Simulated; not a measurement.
**Molecular dynamics, with input and output: AuTe₂ (part 1 of 2)**

The run: molecular dynamics of AuTe₂ (C2/m, 3 atoms in the cell). Method and program: DFT, PBE, PAW with the program's default frozen-core files, scalar-relativistic, no spin polarisation.

The structure derives from an entry of the Crystallography Open Database. It belongs to a series of runs on one base structure; here: 15 steps of 2.0 fs from 300 K.

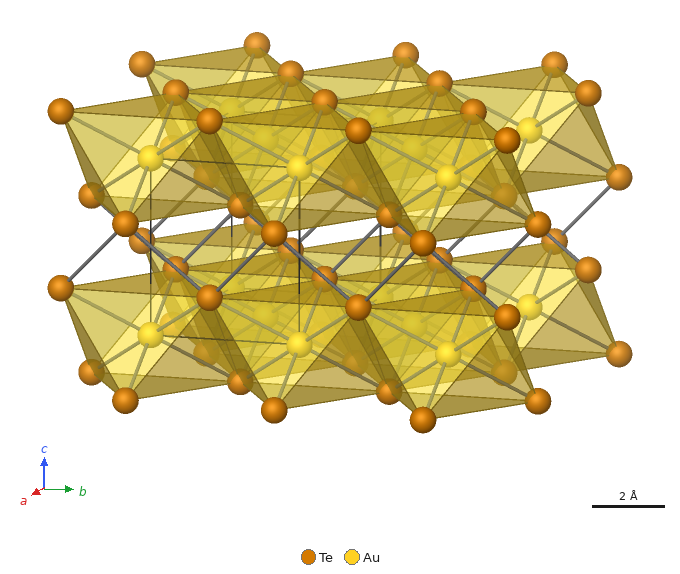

The starting structure (polyhedral view of the cell 2 times as large as that of the calculation, set on its symmetry axes, repeated 1 × 2 × 1, seen slightly off an axis; polyhedra are completed across the faces of the cell). An atom can appear more than once, as a periodic image.

Input file
```yaml
crystal:
  lattice:
    - [3.59735, -2.2073, 0.0]
    - [3.59735, 2.2073, 0.0]
    - [-0.0033627501, 0.0, 5.0702988849]
  atoms:
    - { symbol: Te, position: [0.68935, 0.68935, 0.28833] }
    - { symbol: Te, position: [0.31065, 0.31065, 0.71167] }
    - { symbol: Au, position: [0.0, 0.0, 0.0] }
kpoints:
  mp_grid: { grid: [5, 5, 4] }
scf:
  occupations: { method: fermi_dirac, width: 0.08 }
hamiltonian:
  xc: pbe
  pseudopotentials: { kind: paw }
output:
  forces: true
  stress: true
md:
  timestep: 2.0
  n_steps: 15
  ensemble: nve
  temperature: 300
  initial_velocities: maxwell_boltzmann
  seed: 173925
```

Command:
```bash
dft run input.yaml --threads 2 --pin off --max-ram 6144MiB --backend cpu --events-out ev --progress --plain --runs-dir out
```

Log
```
Warning: md: disabling space-group detection — thermal motion breaks the input geometry's symmetry, so no spatial operation reduces the k-mesh or symmetrises the density; time reversal is kept, so that k and −k are solved as one point where they differ and the mesh holds both, and exact exchange and, on two spinor components, a DFT+U term hold to it where the run has them: on two components no moment then forms, and a state that bears one, which a typed moment (crystal.atoms[].spin; refused beside efield: under a hybrid functional) reaches, can lie lower, under hf by electronvolts; crystal.symmetry.detect: false (a key that needs symmetry detection or time reversal refuses this as the deck is read) with time_reversal: false beside it drops time reversal too
Warning: output.stress: scf.convergence.dr2_threshold = 3e-9 eV (the default of an md: trajectory) is looser than the 3e-10 eV advised for a printed stress (1e-10 eV for each atom of the cell: 3). What an SCF threshold leaves in a stress goes as its square root, and in the free energy as the threshold itself, and one threshold admits the most on a small cell: of the crystals measured, under no hybrid functional and no lock of the moments, on runs that ended without the residual-converged pass, on stresses that held no estimate of that error, the worst erred by over 100 MPa in a component at 1e-7 eV an atom and by under 5 at 1e-10. Set scf.convergence.dr2_threshold to 3e-10 eV or tighter. The threshold is an SCF's pass mark: one that does not reach it within its budget of iterations ends unconverged, or closes short of it on a stop that the run arms, and scf.convergence.dr2_threshold's page says what that costs each kind of run
Engine: dft, aarch64-unknown-linux-gnu
Pseudopotentials: kind: paw
Pseudopotential: Te, paw, valence charge 16, recommended cutoff 420 eV (normal), Te.paw
Pseudopotential: Au, paw, valence charge 19, recommended cutoff 420 eV (normal), Au.paw
Functional definition: PBE
  parameter kappa = 0.804
  parameter beta = 0.06672455060314922
  exchange = pbe_x(kappa = kappa, mu = beta*pi^2/3)
  correlation = pbe_c(beta = beta)
Crystal: 3 atoms, lattice volume = 80.521 Å³
Basis set: ecut = 420 eV, 1559 PW (Γ), exchange–correlation on 60×60×72 points (8 copies of the dense FFT grid, shifted against one another)
Bands: 31, of which v1, the nominal top of the filled ones, is band 26 counted from 1 (25 counted from 0)
Symmetry: 1 space group operations
k-points: 51 of 100 (time reversal used)
Non-local potential: Te, projectors of the file, l = 0: 2, l = 1: 2, l = 2: 2, l = 3: 2
Non-local potential: Au, projectors of the file, l = 0: 3, l = 1: 2, l = 2: 2, l = 3: 1
PAW form: soft (Blöchl's): semilocal exchange-correlation on the pseudo side does not see the compensation charge
PAW one-centre angular grid: Te, 590 points (default); XC on 64 Gauss nodes
PAW one-centre angular grid: Au, 590 points (default); XC on 64 Gauss nodes
Initial density: superposition of atomic densities (neutral atoms: chi_scale 0, normalization atom), corrected by the library's trained network
Initial wavefunctions: pseudopotential atomic-orbital guess
Functional: x = pbe(κ = 0.804, μ = 0.2195149727645171), c = pbe(β = 0.06672455060314922)
SCF iter   1: F=—  HF=-27109.420575 eV  |F-HF|=—  |Δ(HF+E_count)|=         —  Δρ=1.61e-3  dr2=1.58e-3  ethr=1.77e-3  ⟨swp⟩=6.9  Hψ=6890  notcnv=0
preconditioner: auto → LDOS  [metal: Δε(μ)=0.020 eV  Ē_g=9.259 eV  σ=0.080 eV  W_gap=0.06  n_scr=22 (ndim 8)  ℏωp=19.8 eV  f_vac=0.014  D(μ)=1.86/eV (n_scr^D=8)  β→1.0]
SCF iter   2: F=—  HF=-27109.421277 eV  |F-HF|=—  |Δ(HF+E_count)|=   7.02e-4  Δρ=5.54e-4  dr2=2.05e-4  ethr=3.10e-6  ⟨swp⟩=2.7  Hψ=3349  notcnv=0
SCF iter   3: F=—  HF=-27109.421261 eV  |F-HF|=—  |Δ(HF+E_count)|=   1.58e-5  Δρ=1.52e-4  dr2=2.26e-5  ethr=4.02e-7  ⟨swp⟩=2.0  Hψ=2837  notcnv=0
SCF iter   4: F=—  HF=-27109.421272 eV  |F-HF|=—  |Δ(HF+E_count)|=   1.09e-5  Δρ=9.08e-5  dr2=6.41e-6  ethr=4.43e-8  ⟨swp⟩=2.0  Hψ=2694  notcnv=0
SCF iter   5: F=—  HF=-27109.421264 eV  |F-HF|=—  |Δ(HF+E_count)|=   7.67e-6  Δρ=1.25e-5  dr2=1.03e-7  ethr=1.26e-8  ⟨swp⟩=2.0  Hψ=2684  notcnv=0
SCF iter   6: F=—  HF=-27109.421271 eV  |F-HF|=—  |Δ(HF+E_count)|=   6.83e-6  Δρ=4.05e-6  dr2=1.08e-8  ethr=2.01e-10  ⟨swp⟩=2.0  Hψ=2707  notcnv=0
SCF iter   7: F=-27109.421271 eV  HF=-27109.421271 eV  |F-HF|=8.80e-10  |Δ(HF+E_count)|=   3.35e-9  Δρ=1.05e-6  dr2=6.30e-10  ethr=5.88e-12  ⟨swp⟩=5.2  Hψ=5549  notcnv=0
SCF 1 converged in 7 iterations: F = -27109.421271 eV  dr2 = 6.30e-10
  greatest PAW one-centre occupation: 1.000 electrons in one spin orbital (limit 2), on the Au atom at site 2 (counted from 0), in its partial waves of l = 0
md step     0: t =     0.00 fs  T =   300.0 K  F+E_penalty+E_count = -27109.42127123 eV  E_kin = 0.077556 eV  conserved = -27109.34371523 eV  P_inst = 1.5961 GPa  (7 SCF iters)
Initial density: handed on by an earlier stage of this run
Initial wavefunctions: those handed on with the density
iter 1 solved again at ethr=5.63e-7 eV; its pass at ethr=3.10e-3 eV (dr2=2.87e-4 eV) is discarded
SCF iter   1: F=—  HF=-27109.421070 eV  |F-HF|=—  |Δ(HF+E_count)|=         —  Δρ=2.71e-4  dr2=4.55e-5  ethr=5.63e-7  ⟨swp⟩=3.0  Hψ=8405  notcnv=0
preconditioner: auto → LDOS  [metal: Δε(μ)=0.017 eV  Ē_g=9.261 eV  σ=0.080 eV  W_gap=0.05  n_scr=22 (ndim 8)  ℏωp=19.8 eV  f_vac=0.011  D(μ)=1.86/eV (n_scr^D=8)  β→1.0]
SCF iter   2: F=—  HF=-27109.421083 eV  |F-HF|=—  |Δ(HF+E_count)|=   1.32e-5  Δρ=1.53e-4  dr2=2.70e-5  ethr=8.92e-8  ⟨swp⟩=2.0  Hψ=2838  notcnv=0
SCF iter   3: F=—  HF=-27109.421068 eV  |F-HF|=—  |Δ(HF+E_count)|=   1.43e-5  Δρ=2.83e-5  dr2=5.53e-7  ethr=5.29e-8  ⟨swp⟩=2.0  Hψ=2793  notcnv=0
SCF iter   4: F=—  HF=-27109.421067 eV  |F-HF|=—  |Δ(HF+E_count)|=   1.79e-6  Δρ=6.25e-6  dr2=2.35e-8  ethr=1.08e-9  ⟨swp⟩=3.0  Hψ=3004  notcnv=0
SCF iter   5: F=—  HF=-27109.421067 eV  |F-HF|=—  |Δ(HF+E_count)|=   8.53e-9  Δρ=2.23e-6  dr2=4.42e-9  ethr=5.88e-12  ⟨swp⟩=5.5  Hψ=5741  notcnv=0
SCF iter   6: F=-27109.421067 eV  HF=-27109.421067 eV  |F-HF|=9.82e-11  |Δ(HF+E_count)|=  7.49e-10  Δρ=5.51e-7  dr2=1.18e-10  ethr=5.88e-12  ⟨swp⟩=5.0  Hψ=5185  notcnv=0
SCF 2 converged in 6 iterations: F = -27109.421067 eV  dr2 = 1.18e-10
md step     1: t =     2.00 fs  T =   299.2 K  F+E_penalty+E_count = -27109.42106664 eV  E_kin = 0.077351 eV  conserved = -27109.34371528 eV  P_inst = 1.5969 GPa  (6 SCF iters)
[... from here on the SCF iterations and repeated set-up lines of each step are left out, up to the last step ...]
SCF 3 converged in 6 iterations: F = -27109.420721 eV  dr2 = 1.15e-10
md step     2: t =     4.00 fs  T =   297.9 K  F+E_penalty+E_count = -27109.42072106 eV  E_kin = 0.077006 eV  conserved = -27109.34371517 eV  P_inst = 1.5979 GPa  (6 SCF iters)
SCF 4 converged in 6 iterations: F = -27109.420237 eV  dr2 = 1.05e-10
md step     3: t =     6.00 fs  T =   296.0 K  F+E_penalty+E_count = -27109.42023720 eV  E_kin = 0.076522 eV  conserved = -27109.34371490 eV  P_inst = 1.5991 GPa  (6 SCF iters)
SCF 5 converged in 6 iterations: F = -27109.419620 eV  dr2 = 1.02e-10
md step     4: t =     8.00 fs  T =   293.6 K  F+E_penalty+E_count = -27109.41962019 eV  E_kin = 0.075906 eV  conserved = -27109.34371449 eV  P_inst = 1.6004 GPa  (6 SCF iters)
SCF 6 converged in 2 iterations: F = -27109.418878 eV  dr2 = 5.77e-11
md step     5: t =    10.00 fs  T =   290.7 K  F+E_penalty+E_count = -27109.41887756 eV  E_kin = 0.075164 eV  conserved = -27109.34371393 eV  P_inst = 1.6018 GPa  (2 SCF iters)
SCF 7 converged in 2 iterations: F = -27109.418019 eV  dr2 = 5.16e-10
md step     6: t =    12.00 fs  T =   287.4 K  F+E_penalty+E_count = -27109.41801905 eV  E_kin = 0.074306 eV  conserved = -27109.34371325 eV  P_inst = 1.6033 GPa  (2 SCF iters)
SCF 8 converged in 3 iterations: F = -27109.417056 eV  dr2 = 1.15e-11
md step     7: t =    14.00 fs  T =   283.7 K  F+E_penalty+E_count = -27109.41705645 eV  E_kin = 0.073344 eV  conserved = -27109.34371245 eV  P_inst = 1.6047 GPa  (3 SCF iters)
SCF 9 converged in 2 iterations: F = -27109.416003 eV  dr2 = 9.75e-11
md step     8: t =    16.00 fs  T =   279.6 K  F+E_penalty+E_count = -27109.41600336 eV  E_kin = 0.072292 eV  conserved = -27109.34371156 eV  P_inst = 1.6061 GPa  (2 SCF iters)
SCF 10 converged in 2 iterations: F = -27109.414875 eV  dr2 = 8.76e-10
md step     9: t =    18.00 fs  T =   275.3 K  F+E_penalty+E_count = -27109.41487490 eV  E_kin = 0.071164 eV  conserved = -27109.34371059 eV  P_inst = 1.6072 GPa  (2 SCF iters)
SCF 11 converged in 6 iterations: F = -27109.413687 eV  dr2 = 9.48e-11
md step    10: t =    20.00 fs  T =   270.7 K  F+E_penalty+E_count = -27109.41368740 eV  E_kin = 0.069978 eV  conserved = -27109.34370956 eV  P_inst = 1.6080 GPa  (6 SCF iters)
SCF 12 converged in 3 iterations: F = -27109.412458 eV  dr2 = 3.39e-11
md step    11: t =    22.00 fs  T =   265.9 K  F+E_penalty+E_count = -27109.41245805 eV  E_kin = 0.068750 eV  conserved = -27109.34370850 eV  P_inst = 1.6084 GPa  (3 SCF iters)
SCF 13 converged in 2 iterations: F = -27109.411205 eV  dr2 = 1.16e-10
md step    12: t =    24.00 fs  T =   261.1 K  F+E_penalty+E_count = -27109.41120456 eV  E_kin = 0.067497 eV  conserved = -27109.34370743 eV  P_inst = 1.6084 GPa  (2 SCF iters)
SCF 14 converged in 2 iterations: F = -27109.409945 eV  dr2 = 1.95e-9
md step    13: t =    26.00 fs  T =   256.2 K  F+E_penalty+E_count = -27109.40994478 eV  E_kin = 0.066238 eV  conserved = -27109.34370638 eV  P_inst = 1.6077 GPa  (2 SCF iters)
SCF 15 converged in 4 iterations: F = -27109.408696 eV  dr2 = 9.15e-11
md step    14: t =    28.00 fs  T =   251.4 K  F+E_penalty+E_count = -27109.40869631 eV  E_kin = 0.064991 eV  conserved = -27109.34370537 eV  P_inst = 1.6064 GPa  (4 SCF iters)
iter 1 solved again at ethr=3.60e-7 eV; its pass at ethr=3.10e-3 eV (dr2=1.84e-4 eV) is discarded
SCF iter   1: F=—  HF=-27109.407476 eV  |F-HF|=—  |Δ(HF+E_count)|=         —  Δρ=2.34e-4  dr2=3.22e-5  ethr=3.60e-7  ⟨swp⟩=3.0  Hψ=8410  notcnv=0
preconditioner: auto → LDOS  [metal: Δε(μ)=0.006 eV  Ē_g=9.271 eV  σ=0.080 eV  W_gap=0.02  n_scr=22 (ndim 8)  ℏωp=19.8 eV  f_vac=0.011  D(μ)=1.75/eV (n_scr^D=8)  β→1.0]
SCF iter   2: F=—  HF=-27109.407486 eV  |F-HF|=—  |Δ(HF+E_count)|=   9.05e-6  Δρ=1.27e-4  dr2=1.75e-5  ethr=6.32e-8  ⟨swp⟩=2.0  Hψ=2838  notcnv=0
SCF iter   3: F=—  HF=-27109.407471 eV  |F-HF|=—  |Δ(HF+E_count)|=   1.47e-5  Δρ=2.61e-5  dr2=5.19e-7  ethr=3.44e-8  ⟨swp⟩=2.0  Hψ=2788  notcnv=0
SCF iter   4: F=—  HF=-27109.407476 eV  |F-HF|=—  |Δ(HF+E_count)|=   5.28e-6  Δρ=5.65e-6  dr2=1.83e-8  ethr=1.02e-9  ⟨swp⟩=2.0  Hψ=2689  notcnv=0
SCF iter   5: F=—  HF=-27109.407476 eV  |F-HF|=—  |Δ(HF+E_count)|=   8.77e-9  Δρ=2.03e-6  dr2=3.54e-9  ethr=5.88e-12  ⟨swp⟩=5.4  Hψ=6226  notcnv=0
SCF iter   6: F=-27109.407476 eV  HF=-27109.407476 eV  |F-HF|=1.20e-10  |Δ(HF+E_count)|=  3.89e-10  Δρ=5.16e-7  dr2=1.02e-10  ethr=5.88e-12  ⟨swp⟩=4.9  Hψ=5116  notcnv=0
SCF 16 converged in 6 iterations: F = -27109.407476 eV  dr2 = 1.02e-10
md step    15: t =    30.00 fs  T =   246.7 K  F+E_penalty+E_count = -27109.40747616 eV  E_kin = 0.063772 eV  conserved = -27109.34370441 eV  P_inst = 1.6043 GPa  (6 SCF iters)
```

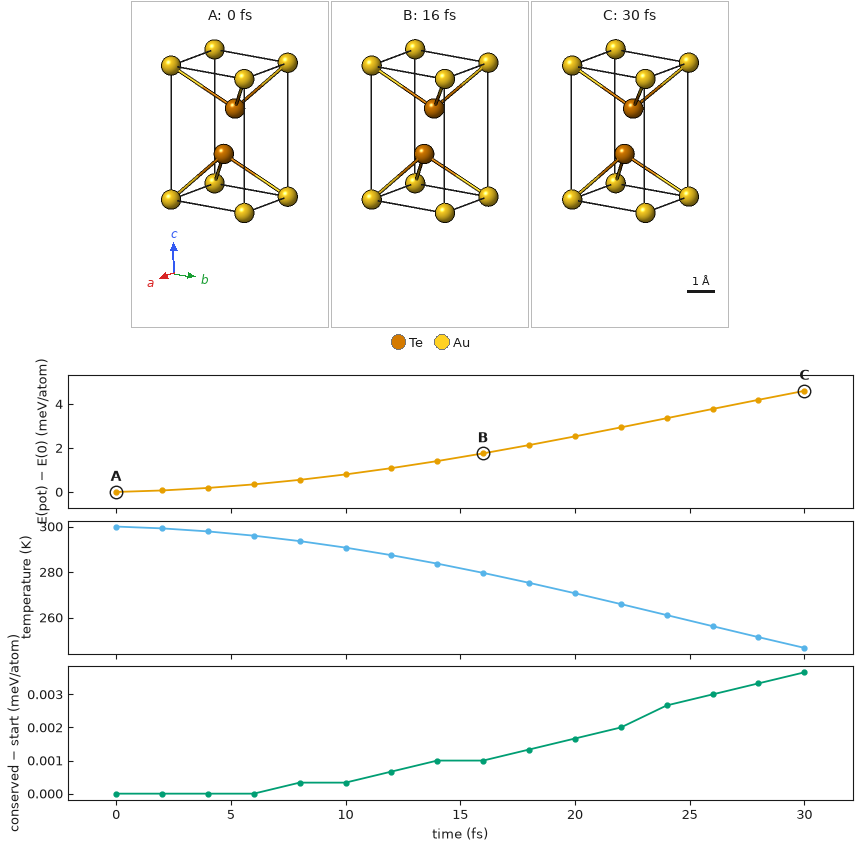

Frames of the molecular dynamics (ball-and-stick, reduced simulation cell, seen slightly off an axis) above the curves, on which the letters mark them. The trajectory kept here has 16 frames over 30 fs. The temperature starts at 300 K, ranges from 247 to 300 K and averages 263 K over the second half. The potential energy ends 4.6 meV/atom above its first value. The conserved quantity stays within 0.0037 meV/atom. With the common drift removed, the root-mean-square displacement is 0.05 Å.

The run behind this (3 atoms in its input) took 63 s of wall time on 2 threads of Arm Neoverse V2, with a peak memory of 0.45 GiB. The host was shared, and the program was a development build.
